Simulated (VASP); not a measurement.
# CdSe: electron bands, by element

Cadmoselite (CdSe) in the hexagonal space group P6₃mc, with a = 4.320 Å and c = 7.059 Å. A PBE calculation by VASP (6 × 6 × 3 k-points). The size of the dots shows how much of each state lies on each element, as shares of the weight projected on atoms.

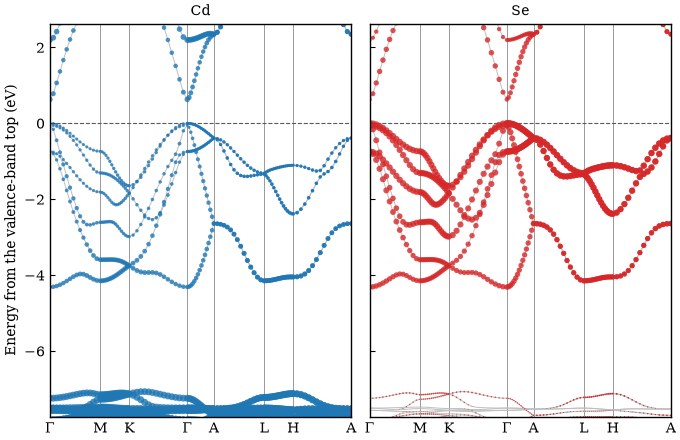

At the valence-band top, at Γ, 82 % of the weight lies on Se and 18 % on Cd. At the conduction-band bottom, at Γ, 59 % of the weight lies on Cd and 41 % on Se. Both band edges lie at Γ on this path. The smallest gap on the path, 0.63 eV, is a vertical one to within 0.01 eV. PBE as a rule gives too small a gap, so the measured one is probably larger. The run leaves out spin–orbit coupling, which splits some of these bands by up to a few tenths of an eV.

Cost of the run (VASP, SCF and bands, PBE+D3(BJ), CdSe, 4 atoms, k-mesh 6×6×3, cutoff 400 eV): 51 s of wall time on 4 MPI ranks of AMD EPYC 7R43 (Zen 3), shared host.
